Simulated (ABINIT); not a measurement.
# Quasiparticle gap of Te2W (P6_3/mmc) in ABINIT, part 2 of 2

Wanted: ground state, empty states, screening and self-energy for Te2W (P6_3/mmc).

ABINIT 10.8.3; PBEsol and many-body steps on it, plane waves. Known limits of the many-body steps: not at the basis limit; mesh may overstate the screening; no spin-orbit coupling; coarse k mesh.

So far. Step 2 (Ground state): The gap is direct, at (0.333, 0.333, 0.000). Step 3 (Empty states on the mesh, 3×3×1 mesh, 169 bands): On this mesh the gap is 0.940 eV.

## (4) Screening, 3×3×1 mesh, 155 bands, screening to 87.1 eV

The RPA dielectric matrix is built and inverted for each q.

This step: RPA screening on PBEsol, plane waves, norm-conserving pseudopotentials.

Contents of run.abi:

```
acell 3*1.0 Angstrom
rprim 
  3.561546647824 -0.000000000006 0.000000000000
  -1.780773323907 3.084389873782 0.000000000000
  0.000000000000 0.000000000000 14.847225700000
ntypat 2
znucl 52 74
natom 6
typat 1 1 1 1 2 2
xred 
  0.333333333333 0.666666666667 0.870815100000
  0.666666666667 0.333333333333 0.129184900000
  0.666666666667 0.333333333333 0.370815100000
  0.333333333333 0.666666666667 0.629184900000
  0.333333333333 0.666666666667 0.250000000000
  0.666666666667 0.333333333333 0.750000000000
pp_dirpath "pseudos"
pseudos "Te.upf, W.upf"
ecut 58
ngkpt 3 3 1
nshiftk 1
shiftk 0 0 0
kptopt 1
chksymbreak 0
istwfk *1
occopt 1
irdwfk 1
optdriver 3
nband 155
ecuteps 3.2
inclvkb 2
awtr 1
symchi 1
indata_prefix "in"
outdata_prefix "out"
tmpdata_prefix "tmp"
```

On the command line:

```
$ OMP_NUM_THREADS=1 mpirun -n 4 abinit run.abi > log
```

Numbers of over 12 decimals in the logs are rounded to 6 here.

Output:

```text
.Version 10.8.3 of ABINIT. v10.8.2 released Aug 2026.

 Symmetries : space group P6_3/m m c (#194); Bravais hP (primitive hexag.)
[... echo of the input left out ...]
== DATASET  1 ==================================================================
-   mpi_nproc: 4, omp_nthreads: 1 (-1 if OMP is not activated)

--- !DatasetInfo
iteration_state: {dtset: 1, }
dimensions: {natom: 6, nkpt: 3, mband: 155, nsppol: 1, nspinor: 1, nspden: 1, mpw: 23257, }
cutoff_energies: {ecut:  58.0, pawecutdg:  -1.0, }
electrons: {nelect:   1.24000000E+02, charge:   0.00000000E+00, occopt:   1.00000000E+00, tsmear:   1.00000000E-02, }

 SCREENING: Calculation of the susceptibility and dielectric matrices

 Based on a program developped by R.W. Godby, V. Olevano, G. Onida, and L. Reining.
 Incorporated in ABINIT by V. Olevano, G.-M. Rignanese, and M. Torrent.
.Using double precision arithmetic ; gwpc =  8

[... cell and pseudopotentials left out ...]
--------------------------------------------------------------------------------

 ==== K-mesh for the wavefunctions ====
 Number of points in the irreducible wedge :     3
[... list of points left out ...]
 Together with 24 symmetry operations and time-reversal symmetry
 yields     9 points in the full Brillouin Zone.

 ==== Q-mesh for the screening function ====
 Number of points in the irreducible wedge :     3
[... list of points left out ...]
 Together with 24 symmetry operations and time-reversal symmetry
 yields     9 points in the full Brillouin Zone.

 setmesh: FFT mesh size selected  =    25x   25x  120
          total number of points  =        75000

 vcoul_init : cutoff-mode = AUXILIARY_FUNCTION
 q-points for optical limit:   1
     1)      0.000010    0.000020    0.000030

- screening: taking advantage of time-reversal symmetry
- Maximum band index for partially occupied states nbvw = 62
- Remaining bands to be divided among processors   nbcw = 93
- Number of bands treated by each node ~23

 Number of electrons calculated from density =  124.0000; Expected =  124.0000
 average of density, n =  0.112661
 r_s =    1.2844
 omega_plasma =   32.3774 [eV]

 calculating chi0 at frequencies [eV] :
  1    0.000000E+00    0.000000E+00
  2    0.000000E+00    3.237737E+01

--------------------------------------------------------------------------------
  q-point number  1        q = ( 0.000000, 0.000000, 0.000000) [r.l.u.]
--------------------------------------------------------------------------------
[... chi0 elements left out ...]
 For q-point:  0.000010 0.000020 0.000030
  dielectric constant =  27.8392
  dielectric constant without local fields =  32.0085

  Average fulfillment of the sum rule on Im[epsilon] for q-point    1 :     44.51  [%]
[... wings left out ...]
  q-point number  2        q = ( 0.333333, 0.000000, 0.000000) [r.l.u.]
--------------------------------------------------------------------------------
[... chi0 elements left out ...]
  Average fulfillment of the sum rule on Im[epsilon] for q-point    2 :     40.73  [%]

 [... 1 further q-points ...]
```

Elapsed: 2.4 min, on 4 MPI ranks of Arm Neoverse V1, shared host; peak memory 3.1 GiB; 9.8 min of CPU time.

This step gave:

```yaml
eps_infinity_with_local_fields_on_this_mesh_along_the_program_s_q_direction: 27.84
the_same_without_local_fields: 32.01
plasma_frequency: 32.38 eV
plane_waves_in_the_screening_matrix: 305
```

Local fields lower ε∞ by 13 %. On a Γ-centred mesh this coarse the value itself is usually too large, while a short band sum pulls it down.

## (5) Self-energy, 3×3×1 mesh, 155 bands, screening to 87.1 eV

The self-energy is evaluated for the states that the input lists, and the levels follow from it, in one-shot runs by the linearised quasiparticle equation.

This step: G0W0 on PBEsol, plane waves, norm-conserving pseudopotentials.

Edit run.abi of step 4 so:

```diff
@@ -27,8 +27,17 @@
 irdwfk 1
-optdriver 3
+optdriver 4
 nband 155
+gwcalctyp 0
+ecutsigx 58
+symsigma 1
+nkptgw 2
+kptgw 
+  0.3333333333 0.3333333333 0.0000000000
+  0.0000000000 0.0000000000 0.0000000000
+bdgw 
+  61 64
+  61 64
 ecuteps 3.2
-inclvkb 2
-awtr 1
-symchi 1
+irdscr 1
+ppmodel 1
 indata_prefix "in"
```

Output:

```text
.Version 10.8.3 of ABINIT. v10.8.2 released Aug 2026.

 Symmetries : space group P6_3/m m c (#194); Bravais hP (primitive hexag.)
[... echo of the input left out ...]
== DATASET  1 ==================================================================
-   mpi_nproc: 4, omp_nthreads: 1 (-1 if OMP is not activated)

--- !DatasetInfo
iteration_state: {dtset: 1, }
dimensions: {natom: 6, nkpt: 3, mband: 155, nsppol: 1, nspinor: 1, nspden: 1, mpw: 23257, }
cutoff_energies: {ecut:  58.0, pawecutdg:  -1.0, }
electrons: {nelect:   1.24000000E+02, charge:   0.00000000E+00, occopt:   1.00000000E+00, tsmear:   1.00000000E-02, }

 SIGMA: Calculation of the GW corrections

 Based on a program developped by R.W. Godby, V. Olevano, G. Onida, and L. Reining.
 Incorporated in ABINIT by V. Olevano, G.-M. Rignanese, and M. Torrent.
.Using double precision arithmetic ; gwpc =  8

[... cell and pseudopotentials left out ...]
--------------------------------------------------------------------------------

 ==== K-mesh for the wavefunctions ====
 Number of points in the irreducible wedge :     3
[... list of points left out ...]
 Together with 24 symmetry operations and time-reversal symmetry
 yields     9 points in the full Brillouin Zone.

 ==== Q-mesh for screening function ====
 Number of points in the irreducible wedge :     3
[... list of points left out ...]
 Together with 24 symmetry operations and time-reversal symmetry
 yields     9 points in the full Brillouin Zone.

 vcoul_init : cutoff-mode = AUXILIARY_FUNCTION
 q-points for optical limit:   1
     1)      0.000010    0.000020    0.000030
 setmesh: FFT mesh size selected  =    40x   40x  200
          total number of points  =       320000

 Number of electrons calculated from density =  124.0000; Expected =  124.0000
 average of density, n =  0.112661
 r_s =    1.2844
 omega_plasma =   32.3774 [eV]

 === KS Band Gaps ===
  >>>> For spin  1
   Minimum direct gap =   0.9403 [eV], located at k-point      :   0.3333  0.3333  0.0000
   Fundamental gap    =   0.9403 [eV], Top of valence bands at :   0.3333  0.3333  0.0000
                                       Bottom of conduction at :   0.3333  0.3333  0.0000
 SIGMA fundamental parameters:
 PLASMON POLE MODEL  1
 number of plane-waves for SigmaX                23257
 number of plane-waves for SigmaC and W            305
 number of plane-waves for wavefunctions         23257
 number of bands                                   155
 number of independent spin polarizations            1
 number of spinorial components                      1
 number of k-points in IBZ                           3
 number of q-points in IBZ                           3
 number of symmetry operations                      24
 number of k-points in BZ                            9
 number of q-points in BZ                            9
 number of frequencies for dSigma/dE                 9
 frequency step for dSigma/dE [eV]                0.25
 number of omega for Sigma on real axis              0
 max omega for Sigma on real axis  [eV]           0.00
 zcut for avoiding poles [eV]                     0.10

 EPSILON^-1 parameters (SCR file):
 dimension of the eps^-1 matrix on file            305
 dimension of the eps^-1 matrix used               305
 number of plane-waves for wavefunctions         23257
 number of bands                                   155
 number of q-points in IBZ                           3
 number of frequencies                               2
 number of real frequencies                          1
 number of imag frequencies                          1

 matrix elements of self-energy operator (all in [eV])

 Perturbative Calculation

--- !SelfEnergy_ee
iteration_state: {dtset: 1, }
kpoint     : [   0.333,    0.333,    0.000, ]
spin       : 1
KS_gap     :    0.940
QP_gap     :    1.441
Delta_QP_KS:    0.500
data: !SigmaeeData |
     Band     E0 <VxcDFT>   SigX SigC(E0)      Z dSigC/dE  Sig(E)    E-E0       E
       61   8.949 -14.529 -15.380   1.465   0.780  -0.281 -14.050   0.479   9.428
       62   9.105 -15.066 -15.835   1.469   0.779  -0.283 -14.521   0.545   9.650
       63  10.045 -15.600 -10.654  -3.598   0.776  -0.289 -14.554   1.046  11.091
       64  10.045 -15.600 -10.654  -3.598   0.776  -0.289 -14.554   1.046  11.091

--- !SelfEnergy_ee
iteration_state: {dtset: 1, }
kpoint     : [   0.000,    0.000,    0.000, ]
spin       : 1
KS_gap     :    3.037
QP_gap     :    3.388
Delta_QP_KS:    0.351
data: !SigmaeeData |
     Band     E0 <VxcDFT>   SigX SigC(E0)      Z dSigC/dE  Sig(E)    E-E0       E
       61   8.256 -13.941 -14.741   1.306   0.782  -0.278 -13.545   0.396   8.652
       62   9.026 -15.250 -15.613   1.107   0.782  -0.278 -14.667   0.583   9.609
       63  12.063 -14.799 -10.361  -3.265   0.796  -0.256 -13.865   0.934  12.997
       64  12.063 -14.799 -10.361  -3.265   0.796  -0.256 -13.865   0.934  12.997

== END DATASET(S) ==============================================================
================================================================================

 -outvars: echo values of variables after computation  --------
           etotal      0.0000000000E+00
            nband         155
             nkpt           3
          spgroup         194
 [... the other variables as echoed above ...]

 Calculation completed.
```

Run time: 17 s. Hardware: 4 MPI ranks; peak memory 2.3 GiB.

Numbers from this step:

```
G0W0 gap on the points computed              : 1.441 eV
starting gap on the mesh                     : 0.9402 eV
k of the valence top                         : 0.3333, 0.3333, 0
k of the conduction bottom                   : 0.3333, 0.3333, 0
Z at the valence top                         : 0.779
Z at the conduction bottom                   : 0.776
least direct G0W0 gap on the computed points : 1.441 eV
```

The gap on the mesh goes from 0.94 eV to 1.44 eV, a correction of +0.50 eV.

Limits: finite bands, cutoff and mesh; no spin-orbit coupling; coarse k mesh. v1 is the top filled band, c1 the lowest empty one. Levels before and after the correction, in eV, zero at the valence-band top of each column:

|  | conduction bottom | valence top |
| --- | --- | --- |
| Kohn-Sham | 0.94 | 0.00 |
| G0W0 | 1.44 | 0.00 |

|  | level | energy (eV) |
| --- | --- | --- |
| Kohn-Sham | (0.333 0.333 0) v2 | -0.156 |
| Kohn-Sham | (0.333 0.333 0) v1 | 0.000 |
| Kohn-Sham | (0.333 0.333 0) c1-c2 | 0.940 |
| G0W0 | (0.333 0.333 0) v2 | -0.222 |
| G0W0 | (0.333 0.333 0) v1 | 0.000 |
| G0W0 | (0.333 0.333 0) c1-c2 | 1.441 |

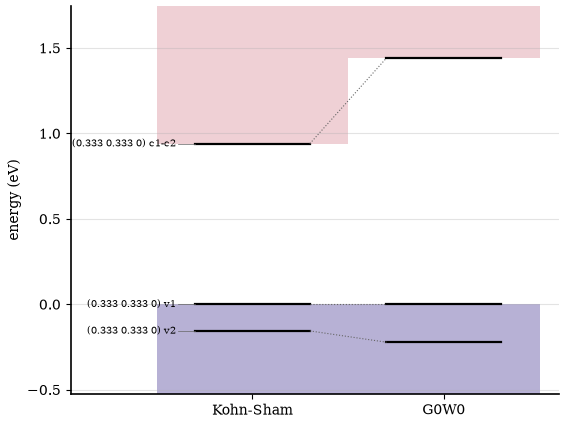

Levels before and after the correction. Shaded: valence and conduction bands.

## (6) Where the time went

Times are wall times on the hardware named with each run, good to a factor of about two.

```
                    step     time  share  memory (GiB)
            ground state  3.6 min   37 %           0.9
empty states on the mesh  3.3 min   34 %          0.59
               screening  2.4 min   25 %           3.1
             self-energy     17 s    3 %           2.3
```

## (7) Outcome

```
PBEsol gap           : 0.94 eV, direct
G0W0 gap on the mesh : 1.44 eV
GW settings          : 3×3×1 mesh, 155 bands, screening to 87.1 eV, Godby-Needs plasmon pole
known limits         : not at the basis limit; mesh may overstate the screening; no spin-orbit coupling; coarse k mesh
```

In words: G0W0 moves the gap on the mesh from 0.94 eV to 1.44 eV (+0.50 eV), with Z of 0.78 and 0.78 at the edges. Local fields lower the RPA ε∞ on this mesh from 32.01 to 27.84; a Γ-centred mesh this coarse tends to raise both, most where the direct gap is narrow, while a short band sum lowers them. Only 2 of the mesh's irreducible points were corrected, so a valley elsewhere could overtake. Bands and cutoff are finite, so the gap is not at the basis limit. The miss can reach some tenths of an eV and take either sign; the mesh is an error of its own. In the G0W0 run levels were corrected at 2 k points alone, so a gap called «on the mesh» is the least over those, and an edge elsewhere would be missed. The 3×3×1 mesh is coarse for this cell, which bears on the long-range parts of exchange and screening. The RPA ε∞ on this mesh reaches over 25; with a narrow direct gap a coarse mesh can overstate it, and the correction is then too small. The many-body steps are scalar-relativistic: spin-orbit coupling is not in them.

[Paths, hosts, dates, memory and timing lines, banners, echoed tables and standing remarks are left out of the program output.]

[Logs are printed without paths, hosts, clocks, repeated set-up lines and the standing remarks that a program may print on its own settings, such as how far it seeks lower states.]

[Runs of the session that timed out or met a known fault of the program may be left out.]

[Hosts, paths, dates, database ids (printed as entryN), source tags and the programs' standing remarks are cut or masked in the printed files.]

[G0W0 gaps are taken among the corrected bands and points alone; a level outside them can change the order at an edge.]

[Where the unnamed code stands beside ABINIT at settings called matched, ABINIT's density can come from a denser mesh and the files from another edition; pairs whose starting gaps differed by over 0.03 eV were left out, so agreement reads better than it is.]
